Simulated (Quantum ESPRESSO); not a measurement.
## Canted and collinear textures of NaFeAs

Wanted: energies and final angles of several spin textures of NaFeAs

Main program and level: Quantum ESPRESSO 7.5; LDA; plane waves with GBRV 1.5 LDA potentials, no spin-orbit coupling.

## Step 1: The starting structure

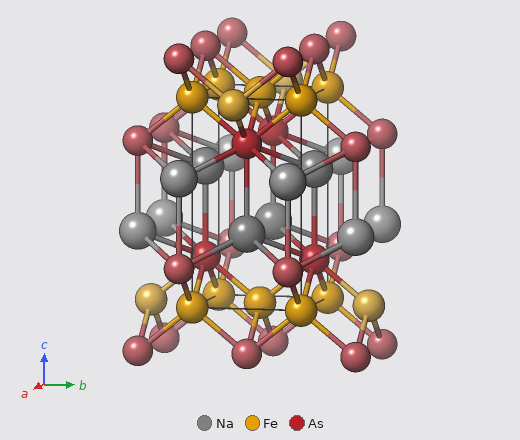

The starting structure, seen slightly off an axis (sodium grey, iron orange, arsenic red). Some periodic images of atoms are drawn too.

The cell comes from Materials Project 2023-11-01, a database of computed structures, and need not be the stable phase.

## Step 2: Start 1: collinear parallel

Contents of pw.in:

```
&CONTROL
  calculation = 'scf'
  prefix = 'pwscf'
  outdir = './tmp'
  pseudo_dir = './pseudo'
  disk_io = 'nowf'
/
&SYSTEM
  ibrav = 0
  celldm(1) = 8
  nat = 6
  ntyp = 3
  ecutwfc = 34
  ecutrho = 238
  nbnd = 80
  occupations = 'smearing'
  smearing = 'fd'
  degauss = 0.00999582
  noncolin = .true.
  starting_magnetization(1) = 0
  starting_magnetization(2) = 0.175
  angle1(2) = 0
  angle2(2) = 0
  starting_magnetization(3) = 0
/
&ELECTRONS
  conv_thr = 1.2d-08
  electron_maxstep = 150
  mixing_beta = 0.3
/
ATOMIC_SPECIES
Na     22.9898 na_lda_v1.5.uspp.F.UPF
Fe     55.8450 fe_lda_v1.5.uspp.F.UPF
As     74.9216 as_lda_v1.uspp.F.UPF
CELL_PARAMETERS alat
   0.9157536549487    0.0000000000000    0.0000000000000
   0.0000000000000    0.9157536549487    0.0000000000000
   0.0000000000000    0.0000000000000    1.7296111017104
ATOMIC_POSITIONS crystal
Na      0.0000000000    0.5000000000    0.3571843000
Na      0.5000000000    0.0000000000    0.6428157000
Fe      0.0000000000    0.0000000000    0.0000000000
Fe      0.5000000000    0.5000000000    0.0000000000
As      0.5000000000    0.0000000000    0.2137191700
As      0.0000000000    0.5000000000    0.7862808300
K_POINTS automatic
5 5 3 0 0 0
```

Run with:

```console
$ OMP_NUM_THREADS=1 mpirun -n 4 pw.x -nk 4 -in pw.in > pw.out
```

Output:

```text
Program PWSCF v.7.5 starts

     Message from routine setup:
     using ibrav=0 with symmetry is DISCOURAGED, use correct ibrav instead

     K-points division:     npool     =       4
     Subspace diagonalization in iterative solution of the eigenvalue problem:

     bravais-lattice index     =            0
     lattice parameter (alat)  =       8.0000  a.u.
     unit-cell volume          =     742.6356 (a.u.)^3
     number of atoms/cell      =            6
     number of atomic types    =            3
     number of electrons       =        60.00
     number of Kohn-Sham states=           80
     kinetic-energy cutoff     =      34.0000  Ry
     charge density cutoff     =     238.0000  Ry
     scf convergence threshold =      1.2E-08
     mixing beta               =       0.3000
     number of iterations used =            8  plain     mixing
     Exchange-correlation= SLA  PZ   NOGX NOGC
                           (   1   1   0   0   0   0   0)
     Noncollinear calculation without spin-orbit

     celldm(1)=   8.000000  celldm(2)=   0.000000  celldm(3)=   0.000000
     celldm(4)=   0.000000  celldm(5)=   0.000000  celldm(6)=   0.000000

     crystal axes: (cart. coord. in units of alat)
               a(1) = (   0.915754   0.000000   0.000000 )
               a(2) = (   0.000000   0.915754   0.000000 )
               a(3) = (   0.000000   0.000000   1.729611 )

     reciprocal axes: (cart. coord. in units 2 pi/alat)
               b(1) = (  1.091997  0.000000  0.000000 )
               b(2) = (  0.000000  1.091997  0.000000 )
               b(3) = (  0.000000  0.000000  0.578165 )

     PseudoPot. # 1 for Na read from file:
     na_lda_v1.5.uspp.F.UPF
     Pseudo is Ultrasoft, Zval =  9.0

     PseudoPot. # 2 for Fe read from file:
     fe_lda_v1.5.uspp.F.UPF
     Pseudo is Ultrasoft + core correction, Zval = 16.0

     PseudoPot. # 3 for As read from file:
     as_lda_v1.uspp.F.UPF
     Pseudo is Ultrasoft + core correction, Zval =  5.0

     atomic species   valence    mass     pseudopotential
     Na                9.00    22.98980     Na( 1.00)
     Fe               16.00    55.84500     Fe( 1.00)
     As                5.00    74.92160     As( 1.00)

     16 Sym. Ops., with inversion, found ( 8 have fractional translation)

   Cartesian axes

     site n.     atom                  positions (alat units)
         1        Na     tau(   1) = (   0.0000000   0.4578768   0.6177899  )
         2        Na     tau(   2) = (   0.4578768   0.0000000   1.1118212  )
         3        Fe     tau(   3) = (   0.0000000   0.0000000   0.0000000  )
         4        Fe     tau(   4) = (   0.4578768   0.4578768   0.0000000  )
         5        As     tau(   5) = (   0.4578768   0.0000000   0.3696510  )
         6        As     tau(   6) = (   0.0000000   0.4578768   1.3599601  )

     number of k points=    12  Fermi-Dirac smearing, width (Ry)=  0.0100
                       cart. coord. in units 2pi/alat
        k(    1) = (   0.0000000   0.0000000   0.0000000), wk =   0.0133333
        k(    2) = (   0.0000000   0.0000000   0.1927216), wk =   0.0266667
        k(    3) = (   0.0000000   0.2183993   0.0000000), wk =   0.0533333
        k(    4) = (   0.0000000   0.2183993   0.1927216), wk =   0.1066667
        k(    5) = (   0.0000000   0.4367987   0.0000000), wk =   0.0533333
        [... 7 further k-points ...]

     Dense  grid:    45983 G-vectors     FFT dimensions: (  36,  36,  72)

     Smooth grid:    19819 G-vectors     FFT dimensions: (  30,  30,  54)

     Check: negative core charge=   -0.000009
     Generating pointlists ...
     new r_m :   0.2860 (alat units)  2.2884 (a.u.) for type    1
     new r_m :   0.2427 (alat units)  1.9419 (a.u.) for type    2
     new r_m :   0.2427 (alat units)  1.9419 (a.u.) for type    3

     Initial potential from superposition of free atoms

     starting charge      57.9885, renormalised to      60.0000

 ==============================================================================
     atom number    1 relative position :    0.0000   0.4579   0.6178
     charge :     8.667630  (integrated on a sphere of radius 0.286)
     magnetization :          0.000000    0.000000    0.004270
     magnetization/charge:    0.000000    0.000000    0.000493
     polar coord.: r, theta, phi [deg] :     0.004270    0.000000  360.000000

 ==============================================================================

 ==============================================================================
     atom number    2 relative position :    0.4579   0.0000   1.1118
     charge :     8.667630  (integrated on a sphere of radius 0.286)
     magnetization :          0.000000    0.000000    0.004270
     magnetization/charge:    0.000000    0.000000    0.000493
     polar coord.: r, theta, phi [deg] :     0.004270    0.000000  360.000000

 ==============================================================================

 ==============================================================================
     atom number    3 relative position :    0.0000   0.0000   0.0000
     charge :    14.234368  (integrated on a sphere of radius 0.243)
     magnetization :          0.000000    0.000000    2.443932
[...]
atom number    5 relative position :    0.4579   0.0000   0.3697
     charge :     2.849465  (integrated on a sphere of radius 0.243)
     magnetization :          0.000000    0.000000    0.023862
     magnetization/charge:    0.000000    0.000000    0.008374
     polar coord.: r, theta, phi [deg] :     0.023862    0.000000  360.000000

 ==============================================================================

 ==============================================================================
     atom number    6 relative position :    0.0000   0.4579   1.3600
     charge :     2.849465  (integrated on a sphere of radius 0.243)
     magnetization :          0.000000    0.000000    0.023862
     magnetization/charge:    0.000000    0.000000    0.008374
     polar coord.: r, theta, phi [deg] :     0.023862    0.000000  360.000000

 ==============================================================================
     Starting wfcs are   88 randomized atomic wfcs

     Self-consistent Calculation

     iteration #  1     ecut=    34.00 Ry     beta= 0.30
     Davidson diagonalization with overlap
     ethr =  1.00E-02,  avg # of iterations =  3.2

     total energy              =    -768.29703270 Ry
     estimated scf accuracy    <       7.39211592 Ry

     total magnetization       =    -0.00    -0.00     1.76 Bohr mag/cell
     absolute magnetization    =     2.60 Bohr mag/cell

     iteration #  2     ecut=    34.00 Ry     beta= 0.30
     Davidson diagonalization with overlap
     ethr =  1.00E-02,  avg # of iterations =  4.2

     total energy              =    -767.50198944 Ry
     estimated scf accuracy    <      36.51608415 Ry

     total magnetization       =    -0.00     0.00     1.50 Bohr mag/cell
     absolute magnetization    =     1.98 Bohr mag/cell

     [... further iterations left out ...]

     iteration # 16     ecut=    34.00 Ry     beta= 0.30
     Davidson diagonalization with overlap
     ethr =  3.44E-10,  avg # of iterations =  2.2

     total energy              =    -770.58148757 Ry
     estimated scf accuracy    <       0.00000002 Ry

     total magnetization       =    -0.00    -0.00     4.14 Bohr mag/cell
     absolute magnetization    =     4.49 Bohr mag/cell

     iteration # 17     ecut=    34.00 Ry     beta= 0.30
     Davidson diagonalization with overlap
     ethr =  3.60E-11,  avg # of iterations =  3.2

 ==============================================================================
     atom number    1 relative position :    0.0000   0.4579   0.6178
     charge :     8.283591  (integrated on a sphere of radius 0.286)
     magnetization :          0.000000   -0.000000    0.008586
     magnetization/charge:    0.000000   -0.000000    0.001037
     polar coord.: r, theta, phi [deg] :     0.008586    0.000000  360.000000

 ==============================================================================

 ==============================================================================
     atom number    2 relative position :    0.4579   0.0000   1.1118
     charge :     8.283591  (integrated on a sphere of radius 0.286)
     magnetization :         -0.000000   -0.000000    0.008586
     magnetization/charge:   -0.000000   -0.000000    0.001037
     polar coord.: r, theta, phi [deg] :     0.008586    0.000000  360.000000

 ==============================================================================

 ==============================================================================
     atom number    3 relative position :    0.0000   0.0000   0.0000
     charge :    14.375260  (integrated on a sphere of radius 0.243)
     magnetization :          0.000000    0.000000    2.049029
     magnetization/charge:    0.000000    0.000000    0.142539
     polar coord.: r, theta, phi [deg] :     2.049029    0.000000  360.000000

 ==============================================================================

 ==============================================================================
     atom number    4 relative position :    0.4579   0.4579   0.0000
     charge :    14.375260  (integrated on a sphere of radius 0.243)
     magnetization :         -0.000000    0.000000    2.049029
     magnetization/charge:   -0.000000    0.000000    0.142539
     polar coord.: r, theta, phi [deg] :     2.049029    0.000000  360.000000

 ==============================================================================

 ==============================================================================
     atom number    5 relative position :    0.4579   0.0000   0.3697
     charge :     2.820481  (integrated on a sphere of radius 0.243)
     magnetization :          0.000000    0.000000   -0.047331
     magnetization/charge:    0.000000    0.000000   -0.016781
     polar coord.: r, theta, phi [deg] :     0.047331  180.000000  360.000000

 ==============================================================================

 ==============================================================================
     atom number    6 relative position :    0.0000   0.4579   1.3600
     charge :     2.820481  (integrated on a sphere of radius 0.243)
     magnetization :         -0.000000   -0.000000   -0.047331
     magnetization/charge:   -0.000000   -0.000000   -0.016781
     polar coord.: r, theta, phi [deg] :     0.047331  180.000000  360.000000

 ==============================================================================

     End of self-consistent calculation

     [... lines left out ...]
     the Fermi energy is     7.7801 ev

!    total energy              =    -770.58148758 Ry
     estimated scf accuracy    <          4.9E-09 Ry
     smearing contrib. (-TS)   =      -0.02292395 Ry
     internal energy E=F+TS    =    -770.55856363 Ry

     The total energy is F=E-TS. E is the sum of the following terms:
     one-electron contribution =    -620.72952598 Ry
     hartree contribution      =     328.06266188 Ry
     xc contribution           =    -147.79881178 Ry
     ewald contribution        =    -330.09288776 Ry

     total magnetization       =    -0.00    -0.00     4.14 Bohr mag/cell
     absolute magnetization    =     4.49 Bohr mag/cell

     convergence has been achieved in  17 iterations

=------------------------------------------------------------------------------=
   JOB DONE.
=------------------------------------------------------------------------------=
```

Run time: 48 s. Hardware: 4 MPI ranks of Intel Xeon 6975P-C (Granite Rapids), shared host; peak memory 0.64 GiB.

Spin moment in the atom's sphere by atom:

| atom | x (μB) | y (μB) | z (μB) | size |
| --- | --- | --- | --- | --- |
| Na1 | 0.00 | 0.00 | 0.01 | 0.01 |
| Na2 | 0.00 | 0.00 | 0.01 | 0.01 |
| Fe3 | 0.00 | 0.00 | 2.05 | 2.05 |
| Fe4 | 0.00 | 0.00 | 2.05 | 2.05 |
| As5 | 0.00 | 0.00 | -0.05 | 0.05 |
| As6 | 0.00 | 0.00 | -0.05 | 0.05 |

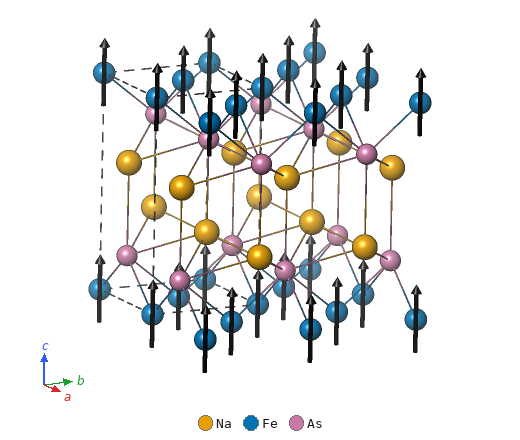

Spin moment in the atom's sphere as arrows, the longest 2.05 μB. 2×2×1 cells are drawn. Some periodic images of atoms are drawn too.

This step gave:

| Item | Value |
| --- | --- |
| smearing term TS | 0.3119 eV |
| magnetization | 0, 0, 4.14 μB |
| absolute magnetization | 4.487 μB |
| final state | ferromagnetic |

## Step 3: Start 2: random 1

pw.in, as its differences from that of step 2:

```diff
@@ -11,3 +11,3 @@
   nat = 6
-  ntyp = 3
+  ntyp = 4
   ecutwfc = 34
@@ -21,5 +21,9 @@
   starting_magnetization(2) = 0.175
-  angle1(2) = 0
-  angle2(2) = 0
-  starting_magnetization(3) = 0
+  angle1(2) = 84.26
+  angle2(2) = -161.966
+  starting_magnetization(3) = 0.175
+  angle1(3) = 110.615
+  angle2(3) = 64.558
+  starting_magnetization(4) = 0
+  nosym = .true.
 /
@@ -32,3 +36,4 @@
 Na     22.9898 na_lda_v1.5.uspp.F.UPF
-Fe     55.8450 fe_lda_v1.5.uspp.F.UPF
+Fe1    55.8450 fe_lda_v1.5.uspp.F.UPF
+Fe2    55.8450 fe_lda_v1.5.uspp.F.UPF
 As     74.9216 as_lda_v1.uspp.F.UPF
@@ -41,4 +46,4 @@
 Na      0.5000000000    0.0000000000    0.6428157000
-Fe      0.0000000000    0.0000000000    0.0000000000
-Fe      0.5000000000    0.5000000000    0.0000000000
+Fe1     0.0000000000    0.0000000000    0.0000000000
+Fe2     0.5000000000    0.5000000000    0.0000000000
 As      0.5000000000    0.0000000000    0.2137191700
```

Output:

```text
     [... lines left out ...]
Program PWSCF v.7.5 starts
     [... lines left out ...]
     number of atoms/cell      =            6
     [... lines left out ...]
     number of electrons       =        60.00
     number of Kohn-Sham states=           80
     kinetic-energy cutoff     =      34.0000  Ry
     charge density cutoff     =     238.0000  Ry
     scf convergence threshold =      1.2E-08
     [... lines left out ...]
     Noncollinear calculation without spin-orbit
     [... lines left out ...]
     No symmetry found
     [... lines left out ...]
     number of k points=    75  Fermi-Dirac smearing, width (Ry)=  0.0100
     [... lines left out ...]
     iteration # 26     ecut=    34.00 Ry     beta= 0.30
     [... lines left out ...]
     atom number    1 relative position :    0.0000   0.4579   0.6178
     [... lines left out ...]
     magnetization :         -0.000000    0.000000   -0.000000
     [... lines left out ...]
     atom number    2 relative position :    0.4579   0.0000   1.1118
     [... lines left out ...]
     magnetization :         -0.000000    0.000000   -0.000000
     [... lines left out ...]
     atom number    3 relative position :    0.0000   0.0000   0.0000
     [... lines left out ...]
     magnetization :         -1.557583   -1.331543    0.521777
     [... lines left out ...]
     atom number    4 relative position :    0.4579   0.4579   0.0000
     [... lines left out ...]
     magnetization :          1.557488    1.331914   -0.521942
     [... lines left out ...]
     atom number    5 relative position :    0.4579   0.0000   0.3697
     [... lines left out ...]
     magnetization :         -0.000001   -0.000005    0.000002
     [... lines left out ...]
     atom number    6 relative position :    0.0000   0.4579   1.3600
     [... lines left out ...]
     magnetization :         -0.000001   -0.000005    0.000002
     [... lines left out ...]
     the Fermi energy is     7.9564 ev
!    total energy              =    -770.59010221 Ry
     estimated scf accuracy    <          3.7E-09 Ry
     smearing contrib. (-TS)   =      -0.02201144 Ry
     [... lines left out ...]
     total magnetization       =    -0.00     0.00    -0.00 Bohr mag/cell
     absolute magnetization    =     4.65 Bohr mag/cell
     convergence has been achieved in  26 iterations
```

It took 6.5 min on 4 MPI ranks; peak memory 1 GiB; 26 min of CPU time.

Spin moment in the atom's sphere by atom:

| atom | x (μB) | y (μB) | z (μB) | size |
| --- | --- | --- | --- | --- |
| Na1 | 0.00 | 0.00 | 0.00 | 0.00 |
| Na2 | 0.00 | 0.00 | 0.00 | 0.00 |
| Fe3 | -1.56 | -1.33 | 0.52 | 2.11 |
| Fe4 | 1.56 | 1.33 | -0.52 | 2.11 |
| As5 | 0.00 | 0.00 | 0.00 | 0.00 |
| As6 | 0.00 | 0.00 | 0.00 | 0.00 |

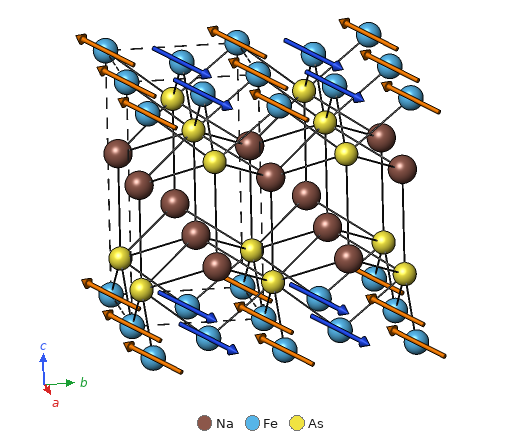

Spin moment in the atom's sphere as arrows, the longest 2.11 μB. The two directions have two colours. 2×2×1 cells are drawn. Some periodic images of atoms are drawn too.

This step gave:

```
smearing term TS       : 0.2995 eV
magnetization          : 0, 0, 0 μB
absolute magnetization : 4.645 μB
final state            : antiferromagnetic
```

(Continued in part 2 of 2.)

[Logs and program files are shortened in this print: banners, set-up blocks, solver, clock and traceback lines can be left out without a mark of their own.]

[Logs are printed without paths, hosts, clocks, repeated set-up lines and the standing remarks that a program may print on its own settings, such as how far it seeks lower states.]

[Hosts, paths, dates, database ids (printed as entryN), source tags and the programs' standing remarks are cut or masked in the printed files.]

[Where a cell is said to come from a database of computed structures, the database is the Materials Project.]
